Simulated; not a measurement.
# In₅AgSe₈: crystal structure

In₅AgSe₈, tetragonal, space group P4̄2m (No. 111); a = 5.801 Å and c = 11.672 Å. This is the relaxed structure, by PBE with D3(BJ) dispersion.

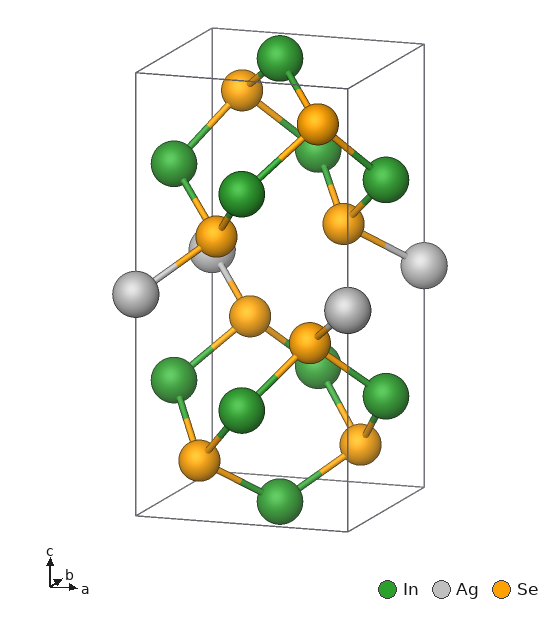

The picture shows more atoms than one cell owns: a corner is shared by eight cells, an edge by four and a face by two. That gives:

```
element       place  drawn  share of each  atoms
     In   on a face     10            1/2      5
     Ag  on an edge      4            1/4      1
     Se      inside      8              1      8
```

So the cell holds 5 In, 1 Ag and 8 Se, which is one formula unit of In₅AgSe₈.

Its volume is 392.77 Å³ and the atoms in it weigh 1313.73 u, so the density is 1313.73 × 1.6605 / 392.77 = 5.55 g/cm³.

Cost of the run (cell relaxation, PBE+D3(BJ), In5AgSe8, 14 atoms, k-mesh 6×6×4, cutoff 420 eV): 2.2 min of wall time on 8 threads of Arm Neoverse V2, shared host.
